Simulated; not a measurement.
# HfZrBr2 (model structure): what the settings do to the optical spectrum, part 2 of 2

Settings are changed, step by step, from a base run on HfZrBr2 (model structure). The structure is a model built here, which may or may not match a known phase.

DFT, PBE, plane-wave PAW, default files, scalar-relativistic, independent-particle optical response without local fields.

So far. Step 4 (Settings drawn wide): The strongest peak goes from 4.33 to 4.36 eV, at 2.6 times the base run's time. Step 6 (Functional r2SCAN): The strongest peak goes from 4.33 to 4.74 eV, at 1.8 times the base run's time.

**7. Spin-orbit coupling**

Does spin-orbit coupling matter here? It needs spinor wave functions, so it costs several times more.

This step: DFT, PBE, plane-wave PAW, default files, with spin-orbit coupling, independent-particle optical response without local fields.

input.yaml

```yaml
crystal:
  lattice:
    - [3.4321663695, 2.9e-09, 0.0]
    - [-1.7160831872, 2.9723432645, 0.0]
    - [0.0, 0.0, 36.4826013643]
  atoms:
    - { symbol: Hf, position: [0.0, 0.0, 0.3393871235] }
    - { symbol: Zr, position: [0.3333333333, 0.6666666667, 0.2727308809] }
    - { symbol: Br, position: [0.0, 0.0, 0.2194617628] }
    - { symbol: Br, position: [0.3333333333, 0.6666666667, 0.3931848995] }
  periodic: [true, true, false]
kpoints:
  mp_grid: { grid: [12, 12, 1] }
scf:
  occupations: { method: fermi_dirac, width: 0.05 }
hamiltonian:
  xc: pbe
  pseudopotentials: { kind: paw_fr }
magnetization:
  noncollinear: true
  spin_orbit: true
output:
  optics:
    e_range: [0, 15]
    de: 0.05
    sigma: 0.15
    drude_damping: 0.05
    nscf_kmesh: { grid: [21, 21, 1] }
    bands: { spectra_wanted_up_to: 15 }
```

Started as:

```
> dft run input.yaml --threads 4 --pin off --max-ram 8192MiB --backend cpu --events-out ev --progress --plain --runs-dir out
```

Numbers of over 12 decimals in the logs are rounded to 6 here.

Output:

```text
[...]
Crystal: 4 atoms, lattice volume = 372.180 Å³
Basis set: ecut = 420 eV, 7237 PW (Γ)
Bands: 64, of which v1, the nominal top of the filled ones, is band 52 counted from 1 (51 counted from 0)
[...]
k-points: 19 of 144 (time reversal used)
[...]
SCF 1 converged in 15 iterations: F = -25495.370679 eV  dr2 = 2.29e-12
[...]
SCF converged after 15 iterations
Magnetization: |M| = 0.0000 μB,  M = (+0.0000, +0.0000, +0.0000) μB
[...]
Free energy (F): -25495.370679 eV
[...]
Fermi energy:    -3.966337 eV
[...]
(head of the table of spectra)
# intraband_term = drude
# n_periodic_directions = 2
[...]
# eps1_interband_at_0_completed(xx yy zz) = 12.897564 12.897564 4.095384
# k_sum = mesh_cells
# eps2_relative_error = 0.0020
# drude_weight_relative_error = 0.0072
# eps1_interband_at_0_relative_error = 0.0216
# f_sum_interband_n_eff(xx yy zz) = 34.419627 34.419627 34.972961
# f_sum_interband_n_eff_momentum_only(xx yy zz) = 31.737535 31.737535 32.204621
# fermi_ev = -3.969903
# fermi_mp_grid = 21 21 1
# fermi_mp_shift = 0 0 0
# occupation_method = fermi_dirac
# smearing_width_ev = 5e-2
# drude_damping_ev = 5e-2
[...]
# drude_plasma_energy_ev(xx yy zz) = 1.263893 1.263893 0.000000
# f_sum_intraband_n_eff(xx yy zz) = 0.431180 0.431180 0.000000
# f_sum_n_eff(xx yy zz) = 34.850807 34.850807 34.972961 of n_electrons = 52.000000
```

It took 11 min on 4 threads of AMD EPYC 9R45, shared host; peak memory 7.3 GiB.

Numbers from this step:

| Quantity | Value |
| --- | --- |
| strongest absorbance peak | 4.345 eV |
| peak absorbance | 18.39 % |
| bands summed | 235 |
| spectra valid up to | 24.04 eV |
| program's estimate of the k-sum error in Im epsilon | 0.2 % |
| electrons in the f-sum | 34.85 |

The absorbance of the free sheet has structure finer than the step of the table below, so its rows give means over 1 eV, whole bins alone (the curve runs from 0.3 to 15 eV). Peaks (eV: height): base run 1.9: 16.0, 4.3: 18.9, 6.2: 15.1, 7.2: 17.0, 8.5: 17.7, 10.7: 17.5, 12.0: 15.4; spin-orbit coupling 1.9: 15.1, 4.3: 18.4, 7.2: 17.0, 8.6: 17.3, 10.7: 17.0, 12.0: 15.5.

The runs together. Table of absorbance of the free sheet by photon energy; means over each step:

| photon energy (eV) | base run (%) | spin-orbit coupling (%) |
| --- | --- | --- |
| 1 | 7.14 | 7.22 |
| 2 | 11.1 | 11.0 |
| 3 | 5.96 | 6.03 |
| 4 | 12.5 | 12.4 |
| 5 | 10.1 | 10.3 |
| 6 | 13.5 | 13.1 |
| 7 | 15.0 | 15.0 |
| 8 | 15.2 | 15.1 |
| 9 | 13.9 | 14.1 |
| 10 | 14.7 | 14.8 |
| 11 | 14.7 | 14.7 |
| 12 | 14.4 | 14.5 |
| 13 | 13.0 | 12.6 |
| 14 | 10.9 | 11.1 |

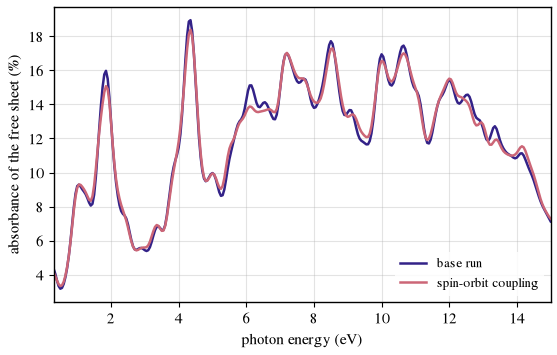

Absorbance of the free sheet, plotted against photon energy.

The strongest peak goes from 4.33 to 4.35 eV, at 9.8 times the base run's time.

**8. Uniaxial strain, x -4.0 %**

Deforming the cell changes overlaps and with them gaps and oscillator strengths.

This step: DFT, PBE, plane-wave PAW, default files, scalar-relativistic, independent-particle optical response without local fields.

Changes to input.yaml since step 7:

```diff
@@ -2,4 +2,4 @@
   lattice:
-    - [3.4321663695, 2.9e-09, 0.0]
-    - [-1.7160831872, 2.9723432645, 0.0]
+    - [3.2948797147, 2.9e-09, 0.0]
+    - [-1.6474398597, 2.9723432645, 0.0]
     - [0.0, 0.0, 36.4826013643]
@@ -17,6 +17,3 @@
   xc: pbe
-  pseudopotentials: { kind: paw_fr }
-magnetization:
-  noncollinear: true
-  spin_orbit: true
+  pseudopotentials: { kind: paw }
 output:
@@ -27,3 +24,3 @@
     drude_damping: 0.05
-    nscf_kmesh: { grid: [21, 21, 1] }
+    nscf_kmesh: { grid: [22, 22, 1] }
     bands: { spectra_wanted_up_to: 15 }
```

Output:

```text
[...]
Crystal: 4 atoms, lattice volume = 357.293 Å³
Basis set: ecut = 420 eV, 7025 PW (Γ)
Bands: 32, of which v1, the nominal top of the filled ones, is band 26 counted from 1 (25 counted from 0)
[...]
k-points: 43 of 144 (time reversal used)
[...]
SCF 1 converged in 13 iterations: F = -25475.098047 eV  dr2 = 7.72e-12
[...]
SCF converged after 13 iterations
Free energy (F): -25475.098047 eV
[...]
Fermi energy:    -3.920986 eV
[...]
(head of the table of spectra)
# intraband_term = drude
# n_periodic_directions = 2
[...]
# eps1_interband_at_0_completed(xx yy zz) = 14.242617 10.771036 4.144701
# k_sum = mesh_cells
# eps2_relative_error = 0.0009
# drude_weight_relative_error = 0.0089
# eps1_interband_at_0_relative_error = 0.0206
# f_sum_interband_n_eff(xx yy zz) = 34.434051 34.349618 35.003689
# f_sum_interband_n_eff_momentum_only(xx yy zz) = 31.788622 31.684322 32.240147
# fermi_ev = -3.926590
# fermi_mp_grid = 22 22 1
# fermi_mp_shift = 0 0 0
# occupation_method = fermi_dirac
# smearing_width_ev = 5e-2
# drude_damping_ev = 5e-2
[...]
# drude_plasma_energy_ev(xx yy zz) = 1.260412 1.413122 0.000000
# f_sum_intraband_n_eff(xx yy zz) = 0.411656 0.517451 0.000000
# f_sum_n_eff(xx yy zz) = 34.845708 34.867069 35.003689 of n_electrons = 52.000000
```

Run time: 2.5 min. Hardware: 4 threads; peak memory 4.8 GiB.

This step gave:

* strongest absorbance peak: 11.13 eV
* peak absorbance: 19.38 %
* bands summed: 115
* spectra valid up to: 24.26 eV
* program's estimate of the k-sum error in Im epsilon: 0.09 %

The atoms keep their fractional positions in the strained cell; they aren't relaxed.

The strongest peak, at 4.33 eV before, now lies at 11.1 eV (another peak of like height takes the lead), at 2.2 times the base run's time.

**9. The ladder**

Missteps, static runs and runs along another axis are left out of this table.

Times are for 4 threads of AMD EPYC 9R45, shared host. The series side by side:

| no. | run | strongest absorbance peak (eV) | time | memory (GiB) |
| --- | --- | --- | --- | --- |
| 1 | spectrum | 4.330 | 70 s | 2.3 |
| 2 | settings drawn wide | 4.357 | 3.1 min | 5.1 |
| 3 | functional r2SCAN | 4.742 | 2.1 min | 3.3 |
| 4 | spin-orbit coupling | 4.345 | 11 min | 7.3 |
| 5 | uniaxial strain, x -4.0 % | 11.13 | 2.5 min | 4.8 |

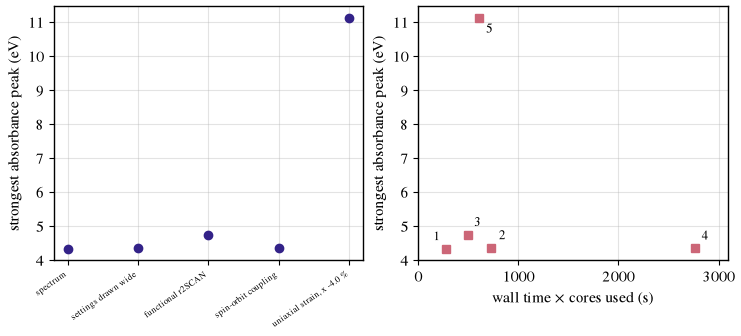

The series as plots; the last panel sets the first result against cost, with the runs numbered as in the table.

**10. What came out**

| Quantity | Value |
| --- | --- |
| strongest absorbance peak | 4.33 eV |
| peak absorbance | 19.0 % |

What this shows: In the base run the highest peak of the absorbance, the carriers’ rise at the lowest energies apart, is 19.0 % of normally incident light, at 4.33 eV (E ∥ x, up to 15 eV). The carriers' damping of 0.05 eV is typed, not computed; it shapes the response at the lowest energies. The run has no spin polarisation; magnetic order or correlation, untested here, could change the spectrum. Spin-orbit coupling is left out of the base run although heavy atoms are present. In the base run the cell is 36.5 Å high, and the in-plane polarisability is (ε − 1) times that height over 4π; a run in another cell uses its own height. The Fermi-Dirac width of 0.05 eV acts as an electron temperature of 580 K in the carriers' term.

[Logs are printed without paths, hosts, clocks, repeated set-up lines and the standing remarks that a program may print on its own settings, such as how far it seeks lower states.]

[Hosts, paths, dates, database ids (printed as entryN), source tags and the programs' standing remarks are cut or masked in the printed files.]
